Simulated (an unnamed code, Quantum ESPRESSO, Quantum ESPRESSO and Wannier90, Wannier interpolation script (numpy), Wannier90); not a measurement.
**SnSb: intrinsic spin Hall effect**

Wanted: a Wannier model of SnSb with spin–orbit coupling and its spin Hall conductivity.

Program: Quantum ESPRESSO and Wannier90. Level of theory: PBE, plane waves, spinors with spin–orbit coupling; Wannier interpolation. Results are calculated unless marked as measured.

### Step 1. Set-up

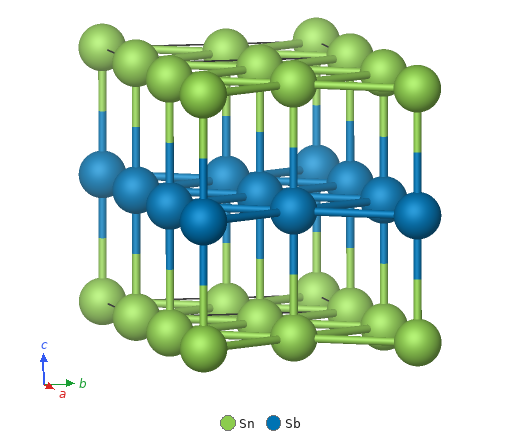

Start, viewed slightly off an axis; tin green, antimony blue. 3×1×1 cells are drawn. This picture shows the conventional cell, with its axes. Some periodic images of atoms are drawn too.

The cell is taken from the Materials Project. The cell comes from a database of computed structures and need not be a phase that has been made.

### Step 2. Self-consistent run

Without spin–orbit coupling the spin Hall conductivity of a non-magnetic crystal vanishes, so the run uses two-component states. It also sets the energy scale for the windows of the Wannier step.

File scf.in:

```
&control
  calculation = 'scf', prefix = 'w', outdir = './tmp', pseudo_dir = './pseudo'
/
&system
  ibrav = 0, nat = 2, ntyp = 2
  ecutwfc = 68
  occupations = 'smearing', smearing = 'fd', degauss = 0.003675
  nbnd = 39
  noncolin = .true., lspinorb = .true.
/
&electrons
  conv_thr = 1e-09, mixing_beta = 0.4, mixing_mode = 'plain', electron_maxstep = 100
/
CELL_PARAMETERS angstrom
 1.72651866 -2.69474014 0.00000000
 1.72651866 2.69474014 0.00000000
 -0.03992878 0.00000000 6.24402237
ATOMIC_SPECIES
 Sn 1.0 Sn.upf
 Sb 1.0 Sb.upf
ATOMIC_POSITIONS crystal
 Sn 0.00000000 0.00000000 0.00000000
 Sb 0.00000000 0.00000000 0.50000000
K_POINTS automatic
 7 7 4 0 0 0
```

Run with:

```console
$ OMP_NUM_THREADS=1 mpirun -n 2 pw.x -nk 2 -in scf.in > scf.out
```

Log:

```text
[excerpt: banner, timings and solver notes left out]
Program PWSCF v.7.5 starts
     bravais-lattice index     =            0
     lattice parameter (alat)  =       6.0479  a.u.
     unit-cell volume          =     392.0841 (a.u.)^3
     number of atoms/cell      =            2
     number of atomic types    =            2
     number of electrons       =        29.00
     number of Kohn-Sham states=           39
     kinetic-energy cutoff     =      68.0000  Ry
     charge density cutoff     =     272.0000  Ry
     scf convergence threshold =      1.0E-09
     mixing beta               =       0.4000
     number of iterations used =            8  plain     mixing
     Exchange-correlation= PBE
                           (   1   4   3   4   0   0   0)
     Non magnetic calculation with spin-orbit
     celldm(1)=   6.047859  celldm(2)=   0.000000  celldm(3)=   0.000000
     celldm(4)=   0.000000  celldm(5)=   0.000000  celldm(6)=   0.000000
     crystal axes: (cart. coord. in units of alat)
               a(1) = (   0.539471  -0.842004   0.000000 )
               a(2) = (   0.539471   0.842004   0.000000 )
               a(3) = (  -0.012476   0.000000   1.951020 )
     reciprocal axes: (cart. coord. in units 2 pi/alat)
               b(1) = (  0.926833 -0.593821  0.005927 )
               b(2) = (  0.926833  0.593821  0.005927 )
               b(3) = ( -0.000000  0.000000  0.512552 )
     PseudoPot. # 1 for Sn read from file:
     ./pseudo/Sn.upf
     Pseudo is Norm-conserving + core correction, Zval = 14.0
     Generated using ONCVPSP code by D. R. Hamann
     PseudoPot. # 2 for Sb read from file:
     ./pseudo/Sb.upf
     Pseudo is Norm-conserving + core correction, Zval = 15.0
     Generated using ONCVPSP code by D. R. Hamann
     atomic species   valence    mass     pseudopotential
     Sn               14.00     1.00000     Sn( 1.00)
     Sb               15.00     1.00000     Sb( 1.00)
      4 Sym. Ops., with inversion, found
   Cartesian axes
     site n.     atom                  positions (alat units)
         1        Sn     tau(   1) = (   0.0000000   0.0000000   0.0000000  )
         2        Sb     tau(   2) = (  -0.0062381   0.0000000   0.9755098  )
     number of k points=    60  Fermi-Dirac smearing, width (Ry)=  0.0037
                       cart. coord. in units 2pi/alat
        k(    1) = (   0.0000000   0.0000000   0.0000000), wk =   0.0051020
        k(    2) = (   0.0000000   0.0000000   0.1281381), wk =   0.0102041
[... cut ...]
   -18.0886 -18.0886 -11.5354 -11.5354 -11.5107 -11.5107 -10.5319 -10.5319
   -10.4747 -10.4747 -10.4225 -10.4225   2.8127   2.8127   5.7992   5.7992
     5.9880   5.9880   7.9032   7.9032   9.6170   9.6170  10.2771  10.2771
    11.8226  11.8226  14.6940  14.6940  16.0500  16.0500  17.5917
          k =-0.0000-0.5090-0.0000 (  3730 PWs)   bands (ev):
   -19.3901 -19.3901 -19.3458 -19.3458 -18.1663 -18.1663 -18.1170 -18.1170
   -18.0893 -18.0893 -11.5406 -11.5406 -11.5101 -11.5101 -10.5377 -10.5377
   -10.4763 -10.4763 -10.4169 -10.4169   2.0662   2.0662   5.5979   5.5979
     6.2941   6.2941   8.3395   8.3395   9.1232   9.1232  11.3290  11.3290
    14.0241  14.0241  14.1620  14.1620  15.4955  15.4955  17.6531
          k =-0.0000-0.5090 0.1281 (  3724 PWs)   bands (ev):
   -19.3899 -19.3899 -19.3454 -19.3454 -18.1662 -18.1662 -18.1168 -18.1168
   -18.0886 -18.0886 -11.5408 -11.5408 -11.5104 -11.5104 -10.5378 -10.5378
   -10.4767 -10.4767 -10.4170 -10.4170   2.1841   2.1841   4.9366   4.9366
     6.4325   6.4325   8.4774   8.4774   9.8750   9.8750  11.4618  11.4618
    13.7855  13.7855  14.9658  14.9658  15.4348  15.4356  15.8018
          k =-0.0000-0.5090-0.2563 (  3728 PWs)   bands (ev):
   -19.3899 -19.3899 -19.3454 -19.3454 -18.1661 -18.1661 -18.1168 -18.1168
   -18.0883 -18.0883 -11.5410 -11.5410 -11.5107 -11.5107 -10.5380 -10.5380
   -10.4772 -10.4772 -10.4171 -10.4171   2.3326   2.3326   4.4225   4.4225
     6.6243   6.6243   8.1143   8.1143  11.5145  11.5145  12.1473  12.1473
    12.8116  12.8116  13.5080  13.5080  15.9326  15.9326  16.8075
     the Fermi energy is    10.4272 ev
!    total energy              =    -339.36905897 Ry
     estimated scf accuracy    <          2.8E-11 Ry
     smearing contrib. (-TS)   =      -0.00078934 Ry
     internal energy E=F+TS    =    -339.36826963 Ry
     The total energy is F=E-TS. E is the sum of the following terms:
     one-electron contribution =    -120.85815468 Ry
     hartree contribution      =      77.85957557 Ry
     xc contribution           =     -89.46296254 Ry
     ewald contribution        =    -206.90672797 Ry
     convergence has been achieved in   9 iterations
     XML data file, charge density, pseudopotentials, collected wavefunctions
     Called by init_run:
     Called by electrons:
     Called by c_bands:
     Called by *egterg:
     Called by h_psi:
                                        0.00s GPU  (    1228 calls)
     General routines
     Parallel routines
=------------------------------------------------------------------------------=
   JOB DONE.
=------------------------------------------------------------------------------=
=------------------------------------------------------------------------------=
   JOB DONE.
=------------------------------------------------------------------------------=
```

Wall time 97 s (2 MPI ranks of Arm Neoverse V1, shared host); 3.2 min of CPU time.

Read from the output:

```
Fermi energy : 10.43 eV
```

The run, held to time reversal, converged; its Fermi energy lies at 10.43 eV on this program's zero.

### Step 3. States along a path

A path that lies mostly off the mesh serves as the test of the interpolation.

File bands.in:

```
&control
  calculation = 'bands', prefix = 'w', outdir = './tmp', pseudo_dir = './pseudo', verbosity = 'low'
/
&system
  ibrav = 0, nat = 2, ntyp = 2
  ecutwfc = 68
  occupations = 'smearing', smearing = 'fd', degauss = 0.003675
  nbnd = 39
  noncolin = .true., lspinorb = .true.
/
&electrons
  conv_thr = 1e-09, mixing_beta = 0.4, mixing_mode = 'plain', electron_maxstep = 100, diago_full_acc = .true.
/
CELL_PARAMETERS angstrom
 1.72651866 -2.69474014 0.00000000
 1.72651866 2.69474014 0.00000000
 -0.03992878 0.00000000 6.24402237
ATOMIC_SPECIES
 Sn 1.0 Sn.upf
 Sb 1.0 Sb.upf
ATOMIC_POSITIONS crystal
 Sn 0.00000000 0.00000000 0.00000000
 Sb 0.00000000 0.00000000 0.50000000
K_POINTS crystal_b
6
 0.00000000 0.00000000 0.00000000 10
 -0.50000000 0.50000000 -0.00000000 10
 -0.50000000 0.50000000 0.50000000 10
 0.00000000 0.00000000 0.50000000 10
 0.00000000 0.00000000 0.00000000 10
 -0.50000000 0.00000000 0.50000000 10
```

Run with:

```console
$ OMP_NUM_THREADS=1 mpirun -n 2 pw.x -nk 2 -in bands.in > bands.out
```

Log:

```text
[excerpt: banner, timings and solver notes left out]
[banner, memory and clock lines left out]
     bravais-lattice index     =            0
     lattice parameter (alat)  =       6.0479  a.u.
     unit-cell volume          =     392.0841 (a.u.)^3
     number of atoms/cell      =            2
     number of atomic types    =            2
     number of electrons       =        29.00
     number of Kohn-Sham states=           39
     kinetic-energy cutoff     =      68.0000  Ry
     charge density cutoff     =     272.0000  Ry
     Exchange-correlation= PBE
[...]
13.6238  13.6238  15.5416  15.5416  15.9355  15.9355  16.9572
          k =-0.4634 0.2969 0.2533 (  3704 PWs)   bands (ev):
   -19.4004 -19.4004 -19.3442 -19.3442 -18.1802 -18.1802 -18.1161 -18.1161
   -18.0882 -18.0882 -11.5586 -11.5586 -11.5098 -11.5098 -10.5500 -10.5500
   -10.4847 -10.4847 -10.4151 -10.4151   1.9647   1.9647   4.1910   4.1910
     5.7036   5.7036   6.9116   6.9116  11.5826  11.5826  12.5016  12.5016
    13.5896  13.5896  15.4905  15.4905  16.0246  16.0246  16.3767
     XML data file, pseudopotentials, collected wavefunctions
                                        0.00s GPU  (    1123 calls)
                                        0.00s GPU  (    1123 calls)
```

Elapsed: 63 s, on 2 MPI ranks.

### Step 4. Non-self-consistent run

This interface needs every point of a uniform mesh, without symmetry, and many empty states for the outer window.

File nscf.in:

```
&control
  calculation = 'nscf', prefix = 'w', outdir = './tmp', pseudo_dir = './pseudo', verbosity = 'low'
/
&system
  ibrav = 0, nat = 2, ntyp = 2
  ecutwfc = 68
  occupations = 'smearing', smearing = 'fd', degauss = 0.003675
  nbnd = 46
  noncolin = .true., lspinorb = .true.
  nosym = .true., noinv = .true.
/
&electrons
  conv_thr = 1e-09, mixing_beta = 0.4, mixing_mode = 'plain', electron_maxstep = 100, diago_full_acc = .true.
/
CELL_PARAMETERS angstrom
 1.72651866 -2.69474014 0.00000000
 1.72651866 2.69474014 0.00000000
 -0.03992878 0.00000000 6.24402237
ATOMIC_SPECIES
 Sn 1.0 Sn.upf
 Sb 1.0 Sb.upf
ATOMIC_POSITIONS crystal
 Sn 0.00000000 0.00000000 0.00000000
 Sb 0.00000000 0.00000000 0.50000000
K_POINTS crystal
75
 0.0000000000 0.0000000000 0.0000000000 0.01333333
 0.0000000000 0.0000000000 0.3333333333 0.01333333
 0.0000000000 0.0000000000 0.6666666667 0.01333333
 ... (the rest of the uniform mesh)
```

Run with:

```console
$ OMP_NUM_THREADS=1 mpirun -n 2 pw.x -nk 2 -in nscf.in > nscf.out
```

Log:

```text
[excerpt: banner, timings and solver notes left out]
[banner, memory and clock lines left out]
     bravais-lattice index     =            0
     lattice parameter (alat)  =       6.0479  a.u.
     unit-cell volume          =     392.0841 (a.u.)^3
     number of atoms/cell      =            2
     number of atomic types    =            2
     number of electrons       =        29.00
     number of Kohn-Sham states=           46
     kinetic-energy cutoff     =      68.0000  Ry
     charge density cutoff     =     272.0000  Ry
[...]
-18.1020 -18.1020 -11.5464 -11.5464 -11.5231 -11.5231 -10.5315 -10.5315
   -10.4879 -10.4879 -10.4625 -10.4625   0.6424   0.6424   2.8836   2.8836
     8.9089   8.9089   9.1745   9.1745  10.5637  10.5637  11.2647  11.2647
    12.4468  12.4468  13.0291  13.0291  17.6007  17.6007  19.1655  19.1655
    21.1055  21.1055  22.4656  22.4656  23.3249  23.3249
     the Fermi energy is    10.5992 ev
     (compare with:    10.4272 eV, computed in scf)
     XML data file, pseudopotentials, collected wavefunctions
                                        0.00s GPU  (    2109 calls)
                                        0.00s GPU  (    2109 calls)
```

Elapsed: 2.5 min, on 2 MPI ranks; 4.9 min of CPU time.

### Step 5. Overlaps, projections and spin matrices

Overlaps between neighbouring points give spreads and the position operator; the spin matrices serve the spin current.

File pw2wan.in:

```
&inputpp
  outdir = './tmp', prefix = 'w', seedname = 'w'
  write_mmn = .true., write_amn = .true., write_spn = .true., spn_formatted = .true.
/
```

Run with:

```console
$ OMP_NUM_THREADS=1 mpirun -n 2 pw2wannier90.x -in pw2wan.in > pw2wannier90.out
```

Log:

```text
[excerpt: banner, timings and solver notes left out]
[banner, memory and clock lines left out]
     Reading nscf_save data
     ./tmp/w.save/
     IMPORTANT: XC functional enforced from input :
     Exchange-correlation= PBE
                           (   1   4   3   4   0   0   0)
     Any further DFT definition will be discarded
     Please, verify this is what you really want
     Reading collected, re-writing distributed wavefunctions
      Spin CASE ( non-collinear )
  Wannier mode is: standalone
  -----------------
  *** Reading nnkp
  -----------------
[...]
0.000000    0.000000    0.000000  1  1  1    1.000000
[... cut ...]
  *** Compute  A projections
  Number of local k points =       75
  AMN calculated
  ---------------
  *** Compute  M
  ---------------
  Number of local k points =       75
  MMN calculated
  ------------------
  *** Compute  Spin
  ------------------
  Number of local k points =       75
  SPIN calculated
  *** Orbital terms are not computed
  *** SHC terms are not computed
  ----------------
  *** Write bands
  ----------------
  *** Plot info is not printed
  *** Parity info is not printed
  ------------
  *** Stop pp
  ------------
     Internal routines:
     Internal routines:
```

It took 33 s on 2 MPI ranks.

### Step 6. Wannier90

The subspace is chosen for smoothness across the zone with the frozen states kept; with no localisation steps the functions are the projections of the trial orbitals on that subspace.

File w.win:

```
num_wann = 16
num_bands = 26
exclude_bands = 1-20
dis_win_max = 20.13
dis_froz_max = 12.93
dis_num_iter = 40
dis_conv_tol = 1e-7
dis_mix_ratio = 0.8
num_iter = 0
conv_tol = 1e-6
conv_window = 4
num_print_cycles = 50
guiding_centres = true
spinors = true
spn_formatted = true
write_u_matrices = true
begin projections
f=0.000000,0.000000,0.000000:s;p
f=0.000000,0.000000,0.500000:s;p
end projections
begin unit_cell_cart
ang
 1.72651866 -2.69474014 0.00000000
 1.72651866 2.69474014 0.00000000
 -0.03992878 0.00000000 6.24402237
end unit_cell_cart
begin atoms_frac
Sn 0.00000000 0.00000000 0.00000000
Sb 0.00000000 0.00000000 0.50000000
end atoms_frac
mp_grid = 5 5 3
begin kpoints
 0.0000000000 0.0000000000 0.0000000000
 0.0000000000 0.0000000000 0.3333333333
 0.0000000000 0.0000000000 0.6666666667
 ... (the rest of the uniform mesh)
end kpoints
```

Run with:

```console
$ OMP_NUM_THREADS=1 mpirun -n 2 wannier90.x w > wannier90.out
```

Log:

```text
[excerpt: banners, tables of k-points and intermediate centres left out]
                                    SYSTEM
                                    ------
                              Lattice Vectors (Ang)
                    a_1     1.726519  -2.694740   0.000000
                    a_2     1.726519   2.694740   0.000000
                    a_3    -0.039929   0.000000   6.244022
                   Unit Cell Volume:      58.10087  (Ang^3)
                        Reciprocal-Space Vectors (Ang^-1)
                    b_1     1.819611  -1.165824   0.011636
                    b_2     1.819611   1.165824   0.011636
                    b_3    -0.000000   0.000000   1.006272
 *----------------------------------------------------------------------------*
 |   Site       Fractional Coordinate          Cartesian Coordinate (Ang)     |
 +----------------------------------------------------------------------------+
 | sn   1   0.00000   0.00000   0.00000   |    0.00000   0.00000   0.00000    |
 | sb   1   0.00000   0.00000   0.50000   |   -0.01996   0.00000   3.12201    |
 *----------------------------------------------------------------------------*
                                ------------
                                K-POINT GRID
                                ------------
             Grid size =  5 x  5 x  3      Total points =   75
 *---------------------------------- MAIN ------------------------------------*
 |  Number of Wannier Functions               :                16             |
 |  Number of Objective Wannier Functions     :                16             |
 |  Number of input Bloch states              :                26             |
[... cut ...]
                   ------------------------------------------
 +---------------------------------------------------------------------+<-- DIS
 |  Iter     Omega_I(i-1)      Omega_I(i)      Delta (frac.)    Time   |<-- DIS
 +---------------------------------------------------------------------+<-- DIS
[... further iterations ...]
             <<<      Delta < 1.000E-07  over  3 iterations     >>>
             <<< Disentanglement convergence criteria satisfied >>>
        Final Omega_I    25.28679023 (Ang^2)
 +----------------------------------------------------------------------------+
 Writing checkpoint file w.chk... done
 *------------------------------- WANNIERISE ---------------------------------*
[... further iterations ...]
 | Iter  Delta Spread     RMS Gradient      Spread (Ang^2)  |<-- CONV
 +--------------------------------------------------------------------+<-- CONV
 Initial State
      0     0.375E+02     0.0000000000       37.5366057291  <-- CONV
 Final State
  WF centre and spread    1  (  0.000000,  0.000000,  0.000000 )     1.78017691
  WF centre and spread    2  (  0.000000,  0.000000, -0.000000 )     1.78017691
  WF centre and spread    3  ( -0.000000,  0.000000, -0.000000 )     2.81145127
  WF centre and spread    4  ( -0.000000, -0.000000,  0.000000 )     2.81145127
  WF centre and spread    5  ( -0.000000, -0.000000,  0.000000 )     2.73349572
  WF centre and spread    6  ( -0.000000, -0.000000, -0.000000 )     2.73349572
  WF centre and spread    7  ( -0.000000, -0.000000, -0.000000 )     2.68350601
  WF centre and spread    8  ( -0.000000, -0.000000, -0.000000 )     2.68350601
  WF centre and spread    9  ( -0.019964,  0.000000,  3.122011 )     1.53545339
  WF centre and spread   10  ( -0.019964, -0.000000,  3.122011 )     1.53545339
  WF centre and spread   11  ( -0.019964,  0.000000,  3.122011 )     2.47638095
  WF centre and spread   12  ( -0.019964, -0.000000,  3.122011 )     2.47638095
  WF centre and spread   13  ( -0.019964,  0.000000,  3.122011 )     2.42415048
  WF centre and spread   14  ( -0.019964, -0.000000,  3.122011 )     2.42415048
  WF centre and spread   15  ( -0.019964,  0.000000,  3.122011 )     2.32368813
  WF centre and spread   16  ( -0.019964, -0.000000,  3.122011 )     2.32368813
  Sum of centres and spreads ( -0.159715,  0.000000, 24.976089 )    37.53660571
         Spreads (Ang^2)       Omega I      =    25.286790234
        ================       Omega D      =     0.000463666
                               Omega OD     =    12.249351829
    Final Spread (Ang^2)       Omega Total  =    37.536605729
 Writing checkpoint file w.chk... done
 *---------------------------------------------------------------------------*
 |                               PLOTTING                                    |
 *---------------------------------------------------------------------------*
 All done: wannier90 exiting
```

Hardware: 2 MPI ranks.

Read from the output:

| Property | Result |
| --- | --- |
| gauge-invariant spread | 25.29 Å² |
| diagonal spread | 4.64e-4 Å² |
| off-diagonal spread | 12.25 Å² |
| total spread | 37.54 Å² |

(Continued in part 2 of 2.)

[Logs and program files are shortened in this print: banners, set-up blocks, solver, clock and traceback lines can be left out without a mark of their own.]

[Logs are printed without paths, hosts, clocks, repeated set-up lines and the standing remarks that a program may print on its own settings, such as how far it seeks lower states.]

[Hosts, paths, dates, database ids (printed as entryN), source tags and the programs' standing remarks are cut or masked in the printed files.]

[Where a cell is said to come from a database of computed structures, the database is the Materials Project.]

[Lattice constants of own cells that a recipe calls measured were typed without a cited source.]
